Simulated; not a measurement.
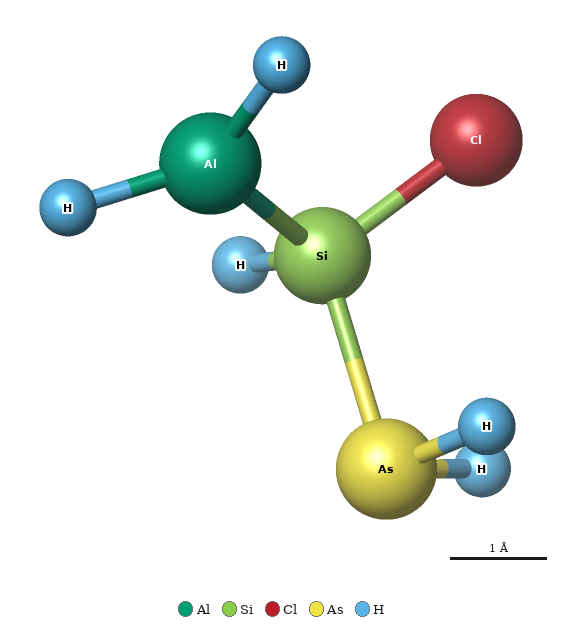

Figure 1. The input geometry (ball-and-stick view, seen at a tilt). Sticks mark near contacts.

Molecular dynamics, with input and output: AlSiAsH5Cl (part 1 of 2)

- system: AlSiAsH5Cl, SMILES [AlH2][SiH](Cl)[AsH2]
- method: RKS BLYP-d3bj/6-31G*

The geometry comes from this level: PBE0-D4/def2-TZVP.

## Input
```yaml
crystal:
  periodic: [false, false, false]
  atoms:
    - {symbol: Al, position_ang: [-1.280489, 1.586719, 0.327251]}
    - {symbol: Si, position_ang: [0.655973, 0.214521, -0.307354]}
    - {symbol: Cl, position_ang: [2.113508, 0.310377, 1.172813]}
    - {symbol: As, position_ang: [-0.001542, -2.016690, -0.766814]}
    - {symbol: H, position_ang: [-2.307378, 2.043426, -0.794270]}
    - {symbol: H, position_ang: [-1.519155, 1.963976, 1.848036]}
    - {symbol: H, position_ang: [1.316473, 0.678936, -1.559967]}
    - {symbol: H, position_ang: [-0.312246, -2.294984, 0.697202]}
    - {symbol: H, position_ang: [1.423357, -2.532481, -0.633898]}
basis:
  gaussian: {orbitals: "6-31G*"}
hamiltonian: {xc: {name: BLYP}, dispersion: d3bj}
md: {timestep: 2 fs, n_steps: 50, ensemble: nve, temperature: 500, initial_velocities: maxwell_boltzmann, seed: 907}
```

Hardware: 4 threads of AMD EPYC, 23 GiB of memory available, shared host.

Launch command:
```bash
dft run in.yaml --threads 4 --pin off --events-out ev --progress --plain --max-ram 10444MiB
```

## The program's output
```
Functional definition: BLYP
  name "BLYP"
  cite "Becke, Phys. Rev. A 38, 3098 (1988) doi:10.1103/PhysRevA.38.3098"
  cite "Lee, Yang & Parr, Phys. Rev. B 37, 785 (1988) doi:10.1103/PhysRevB.37.785"
  parameter beta = 0.0042
  parameter a = 0.04918
  parameter b = 0.132
  parameter c = 0.2533
  parameter d = 0.349
  exchange = b88_x(beta = beta)
  correlation = lyp_c(a = a, b = b, c = c, d = d)
1232 factors; their error is unknown
mean field evaluation 1: about -87910.9665 eV, gradient 2.2e1 eV
mean field evaluation 2: about -87911.6644 eV, gradient 1.7e1 eV
mean field evaluation 4: about -87912.5391 eV, gradient 8.8e-1 eV
mean field evaluation 8: about -87912.4429 eV, gradient 4.5e-2 eV
mean field evaluation 16: about -87912.4429 eV, gradient 2.3e-5 eV
mean field -87912.44290135 eV, -3230.7226874306 hartree, gradient 2.3e-5 eV, S^2 0.000000; 0 other end points of the search recorded, 0 dependent functions left out
the calculation of the forces begins
reference -87912.44331237 eV, -3230.7227025353 hartree; 41, 41 occupied and 61, 61 virtual orbitals, 1232 factors
md step     0: t =     0.00 fs  T =   500.0 K  F+E_penalty+E_count = -87913.03913803 eV  E_kin = 0.452410 eV  conserved = -87912.58672803 eV  (26 SCF iters)
these checks for a lower state are left out or cut short: starts, cluster_reference, orbital_swaps, neighbouring_geometries, increment
1232 factors; their error is unknown
mean field -87912.41881031 eV, -3230.7218021011 hartree, gradient 7.7e-6 eV, S^2 0.000000; 0 other end points of the search recorded, 0 dependent functions left out
the calculation of the forces begins
reference -87912.41922161 eV, -3230.7218172163 hartree; 41, 41 occupied and 61, 61 virtual orbitals, 1232 factors
md step     1: t =     2.00 fs  T =   476.2 K  F+E_penalty+E_count = -87913.01475114 eV  E_kin = 0.430856 eV  conserved = -87912.58389517 eV  (28 SCF iters, 3 dispersion substeps)
[... from here on the SCF iterations and repeated set-up lines of each step are left out, up to the last step ...]
md step     2: t =     4.00 fs  T =   440.3 K  F+E_penalty+E_count = -87912.98208536 eV  E_kin = 0.398416 eV  conserved = -87912.58366890 eV  (28 SCF iters, 3 dispersion substeps)
md step     3: t =     6.00 fs  T =   403.4 K  F+E_penalty+E_count = -87912.94886210 eV  E_kin = 0.364997 eV  conserved = -87912.58386555 eV  (28 SCF iters, 3 dispersion substeps)
md step     4: t =     8.00 fs  T =   366.5 K  F+E_penalty+E_count = -87912.91447497 eV  E_kin = 0.331609 eV  conserved = -87912.58286558 eV  (28 SCF iters, 3 dispersion substeps)
md step     5: t =    10.00 fs  T =   341.8 K  F+E_penalty+E_count = -87912.89225501 eV  E_kin = 0.309303 eV  conserved = -87912.58295228 eV  (28 SCF iters, 3 dispersion substeps)
md step     6: t =    12.00 fs  T =   331.6 K  F+E_penalty+E_count = -87912.88316017 eV  E_kin = 0.300009 eV  conserved = -87912.58315085 eV  (28 SCF iters, 3 dispersion substeps)
md step     7: t =    14.00 fs  T =   332.8 K  F+E_penalty+E_count = -87912.88444001 eV  E_kin = 0.301136 eV  conserved = -87912.58330445 eV  (28 SCF iters, 3 dispersion substeps)
md step     8: t =    16.00 fs  T =   340.8 K  F+E_penalty+E_count = -87912.89237163 eV  E_kin = 0.308379 eV  conserved = -87912.58399263 eV  (27 SCF iters, 3 dispersion substeps)
md step     9: t =    18.00 fs  T =   346.9 K  F+E_penalty+E_count = -87912.89797423 eV  E_kin = 0.313850 eV  conserved = -87912.58412404 eV  (29 SCF iters, 3 dispersion substeps)
md step    10: t =    20.00 fs  T =   343.6 K  F+E_penalty+E_count = -87912.89587048 eV  E_kin = 0.310907 eV  conserved = -87912.58496307 eV  (29 SCF iters, 3 dispersion substeps)
md step    11: t =    22.00 fs  T =   323.2 K  F+E_penalty+E_count = -87912.87637191 eV  E_kin = 0.292436 eV  conserved = -87912.58393597 eV  (28 SCF iters, 3 dispersion substeps)
md step    12: t =    24.00 fs  T =   300.8 K  F+E_penalty+E_count = -87912.85450197 eV  E_kin = 0.272168 eV  conserved = -87912.58233434 eV  (28 SCF iters, 3 dispersion substeps)
md step    13: t =    26.00 fs  T =   296.5 K  F+E_penalty+E_count = -87912.85176751 eV  E_kin = 0.268241 eV  conserved = -87912.58352621 eV  (27 SCF iters, 3 dispersion substeps)
md step    14: t =    28.00 fs  T =   293.1 K  F+E_penalty+E_count = -87912.85084810 eV  E_kin = 0.265226 eV  conserved = -87912.58562228 eV  (28 SCF iters, 3 dispersion substeps)
md step    15: t =    30.00 fs  T =   264.5 K  F+E_penalty+E_count = -87912.82352700 eV  E_kin = 0.239324 eV  conserved = -87912.58420304 eV  (28 SCF iters, 3 dispersion substeps)
md step    16: t =    32.00 fs  T =   230.4 K  F+E_penalty+E_count = -87912.79018112 eV  E_kin = 0.208489 eV  conserved = -87912.58169235 eV  (28 SCF iters, 3 dispersion substeps)
md step    17: t =    34.00 fs  T =   222.1 K  F+E_penalty+E_count = -87912.78461921 eV  E_kin = 0.200953 eV  conserved = -87912.58366622 eV  (29 SCF iters, 3 dispersion substeps)
md step    18: t =    36.00 fs  T =   215.9 K  F+E_penalty+E_count = -87912.78109289 eV  E_kin = 0.195366 eV  conserved = -87912.58572700 eV  (28 SCF iters, 3 dispersion substeps)
md step    19: t =    38.00 fs  T =   186.3 K  F+E_penalty+E_count = -87912.75170164 eV  E_kin = 0.168572 eV  conserved = -87912.58312951 eV  (28 SCF iters, 3 dispersion substeps)
md step    20: t =    40.00 fs  T =   165.4 K  F+E_penalty+E_count = -87912.73060071 eV  E_kin = 0.149627 eV  conserved = -87912.58097387 eV  (29 SCF iters, 3 dispersion substeps)
md step    21: t =    42.00 fs  T =   183.4 K  F+E_penalty+E_count = -87912.74869583 eV  E_kin = 0.165977 eV  conserved = -87912.58271865 eV  (29 SCF iters, 3 dispersion substeps)
md step    22: t =    44.00 fs  T =   215.4 K  F+E_penalty+E_count = -87912.78075682 eV  E_kin = 0.194870 eV  conserved = -87912.58588633 eV  (28 SCF iters, 3 dispersion substeps)
md step    23: t =    46.00 fs  T =   218.7 K  F+E_penalty+E_count = -87912.78291651 eV  E_kin = 0.197917 eV  conserved = -87912.58499988 eV  (29 SCF iters, 3 dispersion substeps)
md step    24: t =    48.00 fs  T =   208.8 K  F+E_penalty+E_count = -87912.77006398 eV  E_kin = 0.188934 eV  conserved = -87912.58112994 eV  (28 SCF iters, 3 dispersion substeps)
md step    25: t =    50.00 fs  T =   229.4 K  F+E_penalty+E_count = -87912.79133577 eV  E_kin = 0.207608 eV  conserved = -87912.58372788 eV  (29 SCF iters, 3 dispersion substeps)
md step    26: t =    52.00 fs  T =   250.1 K  F+E_penalty+E_count = -87912.81307398 eV  E_kin = 0.226260 eV  conserved = -87912.58681435 eV  (29 SCF iters, 3 dispersion substeps)
md step    27: t =    54.00 fs  T =   232.5 K  F+E_penalty+E_count = -87912.79376174 eV  E_kin = 0.210389 eV  conserved = -87912.58337298 eV  (30 SCF iters, 3 dispersion substeps)
md step    28: t =    56.00 fs  T =   217.7 K  F+E_penalty+E_count = -87912.77771394 eV  E_kin = 0.197009 eV  conserved = -87912.58070528 eV  (29 SCF iters, 3 dispersion substeps)
md step    29: t =    58.00 fs  T =   244.1 K  F+E_penalty+E_count = -87912.80352245 eV  E_kin = 0.220889 eV  conserved = -87912.58263391 eV  (28 SCF iters, 3 dispersion substeps)
md step    30: t =    60.00 fs  T =   285.7 K  F+E_penalty+E_count = -87912.84419622 eV  E_kin = 0.258512 eV  conserved = -87912.58568389 eV  (29 SCF iters, 3 dispersion substeps)
md step    31: t =    62.00 fs  T =   300.2 K  F+E_penalty+E_count = -87912.85667380 eV  E_kin = 0.271623 eV  conserved = -87912.58505110 eV  (29 SCF iters, 3 dispersion substeps)
md step    32: t =    64.00 fs  T =   297.9 K  F+E_penalty+E_count = -87912.85158204 eV  E_kin = 0.269524 eV  conserved = -87912.58205789 eV  (29 SCF iters, 3 dispersion substeps)
md step    33: t =    66.00 fs  T =   313.5 K  F+E_penalty+E_count = -87912.86776719 eV  E_kin = 0.283629 eV  conserved = -87912.58413794 eV  (28 SCF iters, 3 dispersion substeps)
md step    34: t =    68.00 fs  T =   321.1 K  F+E_penalty+E_count = -87912.87768305 eV  E_kin = 0.290575 eV  conserved = -87912.58710791 eV  (28 SCF iters, 3 dispersion substeps)
md step    35: t =    70.00 fs  T =   284.3 K  F+E_penalty+E_count = -87912.84181821 eV  E_kin = 0.257244 eV  conserved = -87912.58457394 eV  (28 SCF iters, 3 dispersion substeps)
md step    36: t =    72.00 fs  T =   234.8 K  F+E_penalty+E_count = -87912.79407012 eV  E_kin = 0.212474 eV  conserved = -87912.58159618 eV  (29 SCF iters, 3 dispersion substeps)
md step    37: t =    74.00 fs  T =   214.5 K  F+E_penalty+E_count = -87912.77687237 eV  E_kin = 0.194114 eV  conserved = -87912.58275814 eV  (29 SCF iters, 3 dispersion substeps)
md step    38: t =    76.00 fs  T =   211.1 K  F+E_penalty+E_count = -87912.77576011 eV  E_kin = 0.191026 eV  conserved = -87912.58473433 eV  (28 SCF iters, 3 dispersion substeps)
md step    39: t =    78.00 fs  T =   200.6 K  F+E_penalty+E_count = -87912.76472415 eV  E_kin = 0.181509 eV  conserved = -87912.58321479 eV  (29 SCF iters, 3 dispersion substeps)
md step    40: t =    80.00 fs  T =   201.7 K  F+E_penalty+E_count = -87912.76433615 eV  E_kin = 0.182479 eV  conserved = -87912.58185749 eV  (29 SCF iters, 3 dispersion substeps)
md step    41: t =    82.00 fs  T =   229.1 K  F+E_penalty+E_count = -87912.79148409 eV  E_kin = 0.207335 eV  conserved = -87912.58414865 eV  (28 SCF iters, 3 dispersion substeps)
md step    42: t =    84.00 fs  T =   255.7 K  F+E_penalty+E_count = -87912.81632239 eV  E_kin = 0.231395 eV  conserved = -87912.58492719 eV  (28 SCF iters, 3 dispersion substeps)
md step    43: t =    86.00 fs  T =   266.2 K  F+E_penalty+E_count = -87912.82495514 eV  E_kin = 0.240841 eV  conserved = -87912.58411406 eV  (28 SCF iters, 3 dispersion substeps)
md step    44: t =    88.00 fs  T =   272.2 K  F+E_penalty+E_count = -87912.82954444 eV  E_kin = 0.246255 eV  conserved = -87912.58328976 eV  (28 SCF iters, 3 dispersion substeps)
md step    45: t =    90.00 fs  T =   283.8 K  F+E_penalty+E_count = -87912.84099308 eV  E_kin = 0.256753 eV  conserved = -87912.58424037 eV  (27 SCF iters, 3 dispersion substeps)
md step    46: t =    92.00 fs  T =   287.4 K  F+E_penalty+E_count = -87912.84529516 eV  E_kin = 0.260057 eV  conserved = -87912.58523796 eV  (28 SCF iters, 3 dispersion substeps)
md step    47: t =    94.00 fs  T =   273.7 K  F+E_penalty+E_count = -87912.83081514 eV  E_kin = 0.247613 eV  conserved = -87912.58320260 eV  (28 SCF iters, 3 dispersion substeps)
md step    48: t =    96.00 fs  T =   265.4 K  F+E_penalty+E_count = -87912.82338287 eV  E_kin = 0.240166 eV  conserved = -87912.58321648 eV  (27 SCF iters, 3 dispersion substeps)
md step    49: t =    98.00 fs  T =   262.2 K  F+E_penalty+E_count = -87912.82262544 eV  E_kin = 0.237242 eV  conserved = -87912.58538311 eV  (29 SCF iters, 3 dispersion substeps)
these checks for a lower state are left out or cut short: starts, cluster_reference, orbital_swaps, neighbouring_geometries, increment
1232 factors; their error is unknown
mean field -87912.20659591 eV, -3230.7140033659 hartree, gradient 2.4e-5 eV, S^2 0.000000; 0 other end points of the search recorded, 0 dependent functions left out
the calculation of the forces begins
reference -87912.20699997 eV, -3230.7140182149 hartree; 41, 41 occupied and 61, 61 virtual orbitals, 1232 factors
1232 factors; their error is unknown
mean field evaluation 416: about -87912.2066 eV, gradient 4.7e-2 eV
mean field -87912.20659591 eV, -3230.7140033659 hartree, gradient 2.4e-5 eV, S^2 0.000000; 1 other end points of the search recorded, 0 dependent functions left out
the calculation of the forces begins
reference -87912.20699997 eV, -3230.7140182149 hartree; 41, 41 occupied and 61, 61 virtual orbitals, 1232 factors
md step    50: t =   100.00 fs  T =   242.7 K  F+E_penalty+E_count = -87912.80313324 eV  E_kin = 0.219621 eV  conserved = -87912.58351189 eV  (28 SCF iters, 3 dispersion substeps)
```

Timing: the run behind this (9 atoms in its input) took 50 s on 4 threads of AMD EPYC 7B13. The machine was shared, and the program was a development build.
